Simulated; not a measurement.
# Which axis? Three views of Na₃IO

Na₃IO, hexagonal, space group P6₃/mmc (No. 194), with a = 6.703 Å and c = 16.339 Å. This is the relaxed structure, by PBEsol.

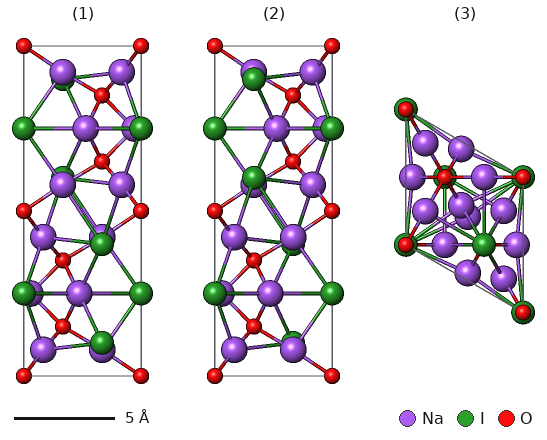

**Which panel looks down c?** Panel (3). Down c the outline of a hexagonal cell is a rhombus with angles of 60° and 120°, 6.70 Å on a side. The other two show rectangles of 5.81 by 16.34 Å, since a and b make an angle of 120° and so one of them is seen foreshortened.

Atoms that lie behind one another merge in such a view: the 46 balls drawn show at 30 places down a, 30 places down b and 18 places down c.

The structure is taken as given: this run doesn't tell whether it is the form that the compound takes at room conditions.

Cost of the run (cell relaxation, PBEsol, Na3IO, 30 atoms, k-mesh 5×5×2, cutoff 420 eV): 69 s of wall time on 4 threads of Arm Neoverse V2, shared host.
